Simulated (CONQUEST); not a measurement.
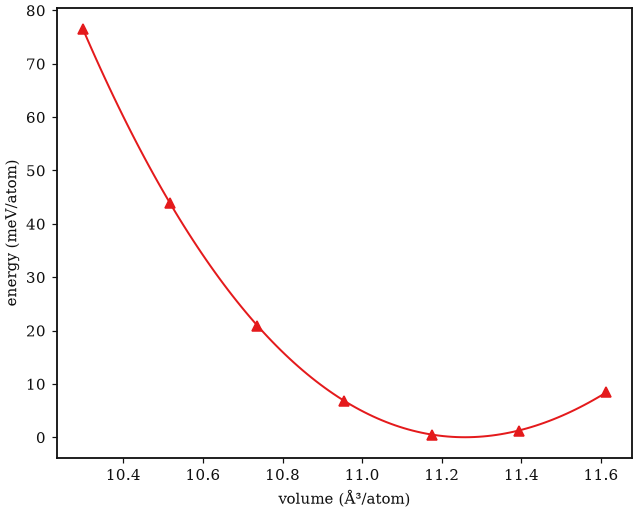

The picture above shows the energy against volume for HfO₂, space group Pca2_1 (No. 29).

Structure:
```
CELL_PARAMETERS angstrom
5.00476 0.00000 0.00000
0.00000 5.03269 0.00000
0.00000 0.00000 5.21946
ATOMIC_POSITIONS crystal
Hf 0.73252 0.74144 0.96699
Hf 0.73252 0.24144 0.53301
Hf 0.26748 0.74144 0.46699
Hf 0.26748 0.24144 0.03301
O 0.92865 0.87927 0.63213
O 0.92865 0.37927 0.86787
O 0.53988 0.49229 0.23395
O 0.53988 0.99229 0.26605
O 0.46012 0.99229 0.76605
O 0.46012 0.49229 0.73395
O 0.07135 0.87927 0.13213
O 0.07135 0.37927 0.36787
```

Method: DFT in numerical atomic orbitals with pseudopotentials, no spin polarisation; energies at scaled volumes of the given cell, shape and fractions fixed, counted from the fit's minimum, third-order Birch-Murnaghan fit (CONQUEST 1.3). Level: PBE.

- k mesh: 6×5×5
- occupations: Fermi–Dirac
- smearing width: 0.05 eV
- potentials: PseudoDojo NC PBE
- program settings: basis SZ, grid points 60,60,60

From this curve and the settings, what does the calculation give for the pressure at the same points?

The pressure falls from 27.71 GPa at volume 10.30 Å³/atom to −7.46 GPa at 11.61 Å³/atom, and changes sign near 11.27 Å³/atom.

| volume (Å³/atom) | pressure (GPa) |
| --- | --- |
| 10.30 | 27.71 |
| 10.52 | 20.26 |
| 10.74 | 13.40 |
| 10.96 | 7.33 |
| 11.17 | 2.14 |
| 11.39 | −2.97 |
| 11.61 | −7.46 |

Caveats: small atomic basis; shape and atomic fractions are frozen while scaling, which makes layered, chain and framework solids too stiff.

Cost: the PBE equation of state behind this needed 8.3 min of wall time on one thread of Intel Xeon Platinum 8488C (Sapphire Rapids). The host was shared with other jobs.
